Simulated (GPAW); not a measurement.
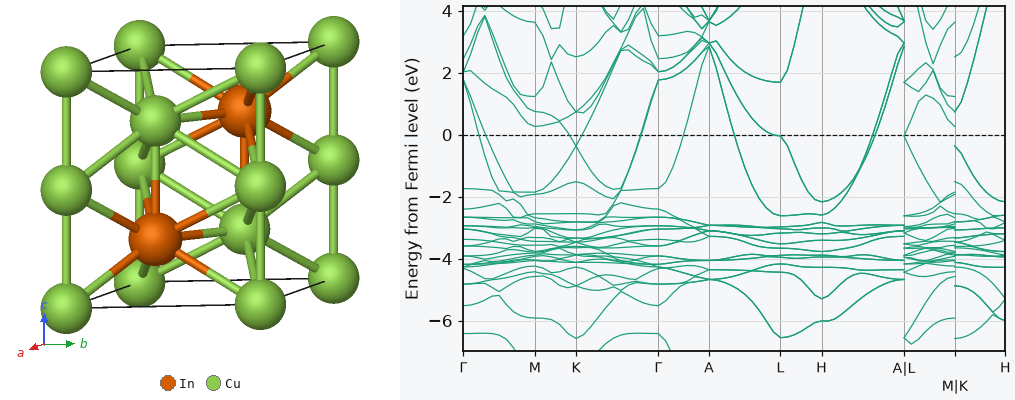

Band structure, beside the structure. Energies are counted from the Fermi level.

This input was run:

```python
from ase import Atoms
from ase.dft.bandgap import bandgap
from ase.io import write
from ase.units import GPa
from gpaw import GPAW, PW, setup_paths

setup_paths.insert(0, '.')

atoms = Atoms(['In', 'In', 'Cu', 'Cu', 'Cu', 'Cu'],
              cell=[[4.2943, 0.0, 0.0],
                    [-2.14715, 3.7189728915, 0.0],
                    [0.0, 0.0, 5.2328]],
              scaled_positions=[[0.6666666667, 0.3333333333, 0.25],
                                [0.3333333333, 0.6666666667, 0.75],
                                [0.0, 0.0, 0.5],
                                [0.0, 0.0, 0.0],
                                [0.6666666667, 0.3333333333, 0.75],
                                [0.3333333333, 0.6666666667, 0.25]],
              pbc=True)

calc = GPAW(mode=PW(600),
            xc='PBEsol',
            kpts={'size': (5, 5, 4), 'gamma': True},
            occupations={'name': 'fermi-dirac', 'width': 0.05},
            nbands=60,
            convergence={'density': 1e-05, 'energy': 1e-05},
            maxiter=150,
            txt='gpaw.txt')
atoms.calc = calc
energy = atoms.get_potential_energy()
forces = atoms.get_forces()
stress = atoms.get_stress()
calc.write('gs.gpw')
write('result.traj', atoms)
print(f'Energy: {energy:.6f} eV')
print('Forces (eV/A):')
print(forces.round(4))
print('Stress (GPa):', (stress / GPa).round(3))
print('Fermi level:', round(calc.get_fermi_level(), 4), 'eV')
print(f'Gap: {bandgap(calc)[0]:.4f} eV, direct: {bandgap(calc, direct=True)[0]:.4f} eV')

path = atoms.cell.bandpath('GMKGALHA,LM,KH', npoints=80, eps=1e-4)
bs_calc = calc.fixed_density(kpts=path, symmetry='off', nbands=84,
                             convergence={'bands': 'CBM+6.0', 'eigenstates': 1e-6}, txt='bands.txt')
bs = bs_calc.band_structure()
bs.write('bs.json')
print(f'Gap on the path: {bandgap(bs_calc)[0]:.4f} eV')
```

System: Cu$_{2}$In, space group P6_3/mmc, 6 atoms in the cell.

Computed with GPAW 26.7.0: PBEsol, PAW data sets generated in the run's folder for this functional, no spin polarisation, no spin-orbit coupling, 5×5×4 k mesh, 600 eV cutoff, Fermi-Dirac smearing of 0.05 eV.

Is there a gap at the Fermi level?

A metal: 4 bands cross the Fermi level along this path.

Which levels at A lie nearest to the Fermi level?

At A the nearest levels lie 2.93 eV below and 2.85 eV above the Fermi level.

Spin-orbit coupling is left out, which matters for In. The k mesh is thin for a metal, so its Fermi level is uncertain. The cell is at 7 GPa in this functional. Bands are joined in order of energy, so crossings between the computed points show as kinks or gaps.

Cost: the PBEsol band structure behind this (6 atoms in its input) needed 4 min of wall time on one thread of Arm Neoverse V2. The host was shared, so the time is rough.
